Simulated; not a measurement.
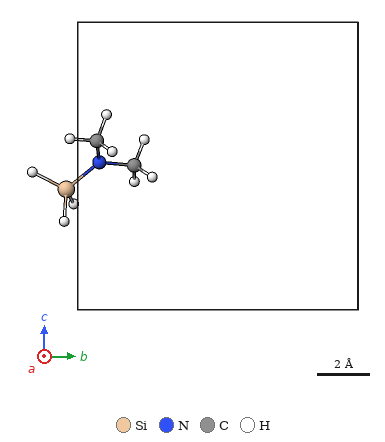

*The input geometry (ball-and-stick view of the cell of the calculation, with the vacuum cut short, along the a axis).*

Near neighbours in the crystal (not all of them lie inside the picture): Si has 3 H at 1.49 to 1.58 Å and 1 N at 1.71 Å; N has 2 C at 1.46 Å and 1 Si at 1.71 Å; C has 3 H at 1.10 Å and 1 N at 1.46 Å; H has 1 Si at 1.49 to 1.58 Å; H has 1 C at 1.10 Å.

Run report: C2H9NSi, single-point calculation

C2H9NSi (molecule in a box, 13 atoms in the cell), computed with DFT PBE+D3(BJ), scalar-relativistic, plane waves, PAW, no spin polarisation.

The structure derives from an entry of the Crystallography Open Database. It belongs to a series of runs on one base structure; here: the molecular layer at its places in the relaxed adsorbed structure. Figures and captions count atoms from 1; the log counts them from 0 in places.

**The input**
```yaml
crystal:
  lattice:
    - [7.6671877233, 0.0, 0.0]
    - [0.0, 10.8430408636, 0.0]
    - [0.0, 0.0, 28.4806894882]
  atoms:
    - { symbol: Si, position: [0.1189148781, -0.041249673, 0.6086666934] }
    - { symbol: "N", position: [0.1775966247, 0.0766136693, 0.6453006756] }
    - { symbol: C, position: [0.3332730965, 0.0677879735, 0.6743932559] }
    - { symbol: C, position: [0.1082687572, 0.2011419018, 0.6410782505] }
    - { symbol: H, position: [0.144285757, -0.1623729734, 0.6320921419] }
    - { symbol: H, position: [0.2457086744, -0.0487566185, 0.5650017202] }
    - { symbol: H, position: [-0.056459686, -0.0148033671, 0.5887645656] }
    - { symbol: H, position: [0.3060407732, 0.1024205796, 0.7100577348] }
    - { symbol: H, position: [0.376060865, -0.0286081081, 0.6772629334] }
    - { symbol: H, position: [0.4420429845, 0.1224702923, 0.659822887] }
    - { symbol: H, position: [0.0729327139, 0.2370838891, 0.6760407498] }
    - { symbol: H, position: [0.2028786885, 0.2655270685, 0.6251567988] }
    - { symbol: H, position: [-0.0095058405, 0.2017058215, 0.6191440482] }
basis:
  ecutwfc: 420
kpoints:
  mp_grid: { grid: [2, 2, 1] }
hamiltonian:
  xc: pbe
  dispersion: d3bj
scf:
  occupations: { method: gaussian, width: 0.05 }
output:
  forces: true
  eigenvalues: true
  write_density: true
  volumetric_format: npy
efield:
  axis: 3
  dipole_correction: true
  ramp_width: 0.04
```

Run on 4 threads of Intel Xeon (Sapphire Rapids), 32 GiB of memory available, shared host.

Launched with:
```bash
dft run input.yaml --threads 4 --pin off --max-ram 10240MiB --backend cpu --events-out ev --progress --plain --runs-dir out
```

**What the program printed**
```
Engine: dft, x86_64-unknown-linux-gnu
Pseudopotentials: kind: paw
Pseudopotential: Si, paw, valence charge 4, recommended cutoff 420 eV (normal), Si.paw
Pseudopotential: N, paw, valence charge 5, recommended cutoff 420 eV (normal), N.paw
Pseudopotential: C, paw, valence charge 4, recommended cutoff 420 eV (normal), C.paw
Pseudopotential: H, paw, valence charge 1, recommended cutoff 420 eV (normal), H.paw
Functional definition: PBE
  parameter kappa = 0.804
  parameter beta = 0.06672455060314922
  exchange = pbe_x(kappa = kappa, mu = beta*pi^2/3)
  correlation = pbe_c(beta = beta)
Crystal: 13 atoms, lattice volume = 2367.760 Å³
Basis set: ecut = 420 eV, 46275 PW (Γ), exchange–correlation on 108×150×384 points (8 copies of the dense FFT grid, shifted against one another)
Bands: 26, of which v1, the nominal top of the filled ones, is band 13 counted from 1 (12 counted from 0)
Symmetry: 1 space group operations
Space group: P1 (ITA 1), of the structure as read, at distance tolerance 1.3e-4 Å
k-points: 4
Non-local potential: Si, projectors of the file, l = 0: 2, l = 1: 2, l = 2: 2
Non-local potential: N, projectors of the file, l = 0: 2, l = 1: 2, l = 2: 1
Non-local potential: C, projectors of the file, l = 0: 2, l = 1: 2, l = 2: 1
Non-local potential: H, projectors of the file, l = 0: 2, l = 1: 1
PAW form: soft (Blöchl's): semilocal exchange-correlation on the pseudo side does not see the compensation charge
PAW one-centre angular grid: Si, 110 points (default); XC on 64 Gauss nodes
PAW one-centre angular grid: N, 110 points (default); XC on 64 Gauss nodes
PAW one-centre angular grid: C, 110 points (default); XC on 64 Gauss nodes
PAW one-centre angular grid: H, 110 points (default); XC on 64 Gauss nodes
Initial density: superposition of atomic densities (neutral atoms: chi_scale 0, normalization atom), corrected by the library's trained network
Initial wavefunctions: pseudopotential atomic-orbital guess
Functional: x = pbe(κ = 0.804, μ = 0.2195149727645171), c = pbe(β = 0.06672455060314922)
SCF iter   1: F=—  HF=-1666.242254 eV  |F-HF|=—  |Δ(HF+E_count)|=         —  Δρ=2.01e-3  dr2=1.35e-1  ethr=1.77e-3  p=0.122 e·Å  D=9.35e-3 V/Å  ΔV_dip=-0.27 eV  dr2_dipole=1.81e-6  V_vac-E_F(+/−)=3.43/3.70 eV  ⟨swp⟩=15.0  Hψ=995  notcnv=0  defer=1
efield: sawtooth ramp at fractional position 0.1175 (placed from the atoms, in the widest stretch of the axis that holds none; the zero of the levels goes with the place), width 0.0400; the density the first Hamiltonian is built on has a dipole p = 0.122 e·Å; the dipole correction subtracts the counter field D = 9.35e-3 V/Å, which shifts the + side's vacuum level by -0.27 eV against the − side's; the planar-averaged density in the ramp window peaks in size at 1.4e-7 e/Å³
preconditioner: auto → Resta (q_TF=auto, 1.286 Å⁻¹)  ε∞=1.1  [insulator: Δε(μ)=4.268 eV  Ē_g=9.976 eV  σ=0.050 eV  W_gap=1.00  n_scr=88 (ndim 8)  ℏωp=3.4 eV  f_vac=0.859  D(μ)=0.00/eV (n_scr^D=0)  ε∞_Penn≈1.1  vacuum switching on, ρ_ref=7.2e-3 e/Å³]
SCF iter   2: F=—  HF=-1666.221742 eV  |F-HF|=—  |Δ(HF+E_count)|=   2.05e-2  Δρ=1.25e-3  dr2=3.30e-2  ethr=5.20e-4  p=0.126 e·Å  D=9.67e-3 V/Å  ΔV_dip=-0.28 eV  dr2_dipole=8.14e-5  V_vac-E_F(+/−)=3.08/3.35 eV  ⟨swp⟩=3.0  Hψ=228  notcnv=0  defer=29
SCF iter   3: F=—  HF=-1666.219128 eV  |F-HF|=—  |Δ(HF+E_count)|=   2.61e-3  Δρ=4.13e-4  dr2=4.55e-3  ethr=1.27e-4  p=0.143 e·Å  D=1.10e-2 V/Å  ΔV_dip=-0.31 eV  dr2_dipole=8.02e-6  V_vac-E_F(+/−)=3.08/3.39 eV  ⟨swp⟩=2.0  Hψ=150  notcnv=0  defer=29
SCF iter   4: F=—  HF=-1666.221868 eV  |F-HF|=—  |Δ(HF+E_count)|=   2.74e-3  Δρ=1.38e-4  dr2=4.90e-4  ethr=1.75e-5  p=0.156 e·Å  D=1.19e-2 V/Å  ΔV_dip=-0.34 eV  dr2_dipole=4.65e-7  V_vac-E_F(+/−)=2.98/3.31 eV  ⟨swp⟩=2.0  Hψ=134  notcnv=0  defer=29
SCF iter   5: F=—  HF=-1666.222431 eV  |F-HF|=—  |Δ(HF+E_count)|=   5.63e-4  Δρ=3.17e-5  dr2=2.26e-5  ethr=1.89e-6  p=0.159 e·Å  D=1.21e-2 V/Å  ΔV_dip=-0.35 eV  dr2_dipole=5.81e-8  V_vac-E_F(+/−)=2.94/3.29 eV  ⟨swp⟩=2.0  Hψ=145  notcnv=0  defer=29
SCF iter   6: F=—  HF=-1666.222520 eV  |F-HF|=—  |Δ(HF+E_count)|=   8.90e-5  Δρ=1.15e-5  dr2=2.19e-6  ethr=8.70e-8  p=0.160 e·Å  D=1.22e-2 V/Å  ΔV_dip=-0.35 eV  dr2_dipole=2.75e-9  V_vac-E_F(+/−)=2.93/3.28 eV  ⟨swp⟩=2.0  Hψ=156  notcnv=0  defer=29
SCF iter   7: F=-1666.222524 eV  HF=-1666.222524 eV  |F-HF|=1.88e-7  |Δ(HF+E_count)|=   3.83e-6  Δρ=1.92e-6  dr2=5.61e-8  ethr=3.85e-10  p=0.160 e·Å  D=1.22e-2 V/Å  ΔV_dip=-0.35 eV  dr2_dipole=4.44e-11  V_vac-E_F(+/−)=2.93/3.28 eV  ⟨swp⟩=20.0  Hψ=1015  notcnv=0
SCF 1 converged in 7 iterations: F = -1666.222524 eV  dr2 = 5.61e-8
  greatest PAW one-centre occupation: 0.774 electrons in one spin orbital (limit 2), on the N atom at site 1 (counted from 0), in its partial waves of l = 0
SCF converged after 7 iterations
Free energy (F): -1666.222524 eV
Harris-Foulkes:  -1666.222524 eV  (|F-HF|=1.88e-7)
Internal energy: -1666.222524 eV  (E = F + TS)
E sigma→0 (E₀):  -1666.222524 eV
Fermi energy:    -2.818942 eV
Dipole field:    D = 0.012236 V/Å  (p = 0.160113 e·Å, saw-weighted, corrected)
Work function:   Φ+ = 2.9293 eV   Φ− = 3.2778 eV
Levels:          The Fermi level and band energies are counted from a zero that moves with the ramp; work functions are not
--- Per-component energies (eV) ---
  E_band       = -294.084175
  E_kinetic    = 480.481794
  E_local      = -5307.082128  (includes V_loc(G=0)·N_el)
  E_nonlocal   = 139.639254
  E_hartree    = 2390.185714
  E_xc         = -291.605498
  E_vxc        = -345.245856  (∫ρ·V_xc dr)
  E_paw        = -844.489859  (= ΣΔE_a)
  E_vpaw       = -42.196290  (= ΣTr[D̂ρ^β])
  E_aug_tail   = -0.011967  (compensation charges beyond the density's cutoff)
  E_efield     = 0.000980  (sawtooth field / dipole correction)
  E_vefield    = -0.033109  (∫n·V_field dr)
  E_ewald      = 1766.928972
  E_disp       = -0.269785  (pairwise vdW)
  E_smearing   = -0.000000  (= −TS)
  E_closure    = -0.000000  (closes the sum)
  Σ components = -1666.222524   (vs F -1666.222524, Δ=0.00e0)
--- Forces (eV/Å), atoms counted from 1 ---
  atom   1  Si     1.16690252     0.06829384    -1.42735430
  atom   2  N     -0.09285451     0.25821738     0.41052187
  atom   3  C     -0.21797591     0.03228933    -0.10678024
  atom   4  C      0.01080825    -0.21352972     0.03682645
  atom   5  H     -0.22433418    -0.10081930     0.19630695
  atom   6  H     -0.64652496    -0.02974683     0.65971937
  atom   7  H     -0.17465927    -0.10083307     0.16609254
  atom   8  H      0.03751973    -0.00220786     0.04622121
  atom   9  H      0.00422146     0.02271652     0.00724521
  atom  10  H      0.07670580     0.00126338    -0.00729406
  atom  11  H     -0.00410565     0.07349777     0.00696382
  atom  12  H      0.05753275     0.02333887    -0.01004004
  atom  13  H      0.00670923    -0.03245757     0.02161800
  max |Σ_I F_I| component: 5.47e-5 eV/Å
--- Band table (eV) ---
  k-point 0: bands = ["-22.1616", "-17.3538", "-15.3776", "-12.8313", "-10.9687", "-10.8338", "-10.6432", "-9.2902", "-8.8736", "-8.3236", "-8.0418", "-7.5134", "-4.8247", "-0.8135", "-0.1085", "0.0086", "0.2875", "0.3131", "0.6224", "0.6500", "0.7019", "0.8103", "1.1236", "1.1760", "1.3862", "1.5348"]
  k-point 1: bands = ["-22.1616", "-17.3538", "-15.3776", "-12.8313", "-10.9687", "-10.8339", "-10.6431", "-9.2903", "-8.8736", "-8.3239", "-8.0420", "-7.5133", "-4.8251", "-0.6997", "-0.2059", "0.0243", "0.2015", "0.4830", "0.5603", "0.6466", "0.7497", "0.8168", "1.0143", "1.0438", "1.1117", "1.1460"]
  k-point 2: bands = ["-22.1615", "-17.3544", "-15.3773", "-12.8284", "-10.9679", "-10.8382", "-10.6444", "-9.2855", "-8.8733", "-8.3251", "-8.0437", "-7.5159", "-4.8305", "-0.2864", "-0.1305", "0.0226", "0.3625", "0.5396", "0.7969", "0.8780", "0.9125", "0.9616", "1.1026", "1.1481", "1.1776", "1.3251"]
  k-point 3: bands = ["-22.1615", "-17.3544", "-15.3773", "-12.8284", "-10.9679", "-10.8382", "-10.6444", "-9.2855", "-8.8733", "-8.3254", "-8.0439", "-7.5158", "-4.8308", "-0.2427", "-0.0188", "0.2158", "0.3339", "0.3475", "0.6192", "0.7465", "0.9823", "1.0248", "1.1732", "1.2057", "1.2466", "1.2669"]
```

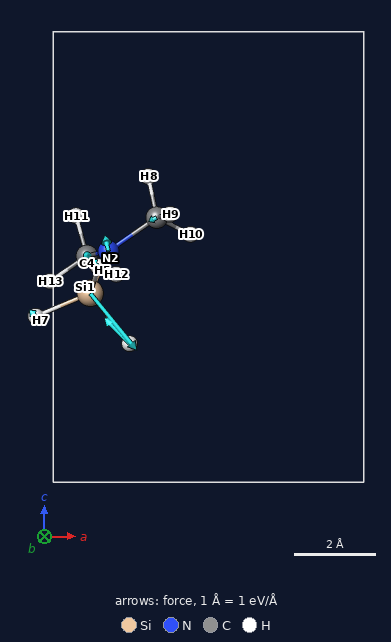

*Forces on the atoms as teal arrows (ball-and-stick view of the cell of the calculation, with the vacuum cut short, along the b axis; atoms are numbered from 1 in the order of the input); the smallest are left out.*

The largest act on Si1 (1.84 eV/Å); H6 (0.92 eV/Å). The geometry is not a stationary point of this energy.

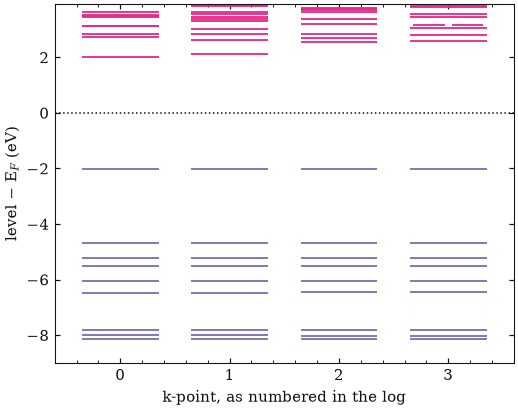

*Kohn–Sham levels near the Fermi level (dotted) at the few k-points that the log prints; levels within 0.02 eV of each other stand side by side.*

Among these points the highest filled and lowest empty levels are 4.01 eV apart, which is the gap on the mesh.

**Summary**

| quantity | value |
| --- | --- |
| outcome | converged |
| electrons treated | 26 |
| free energy | −1666.2225 eV |
| Fermi energy | −2.819 eV |
| gap on the k-point mesh | 4.01 eV |
| largest force (length of the vector) | 1.845 eV/Å |
| wall time | 5.1 s (CPU time 19 s) |
| peak memory | 2.2 GiB |
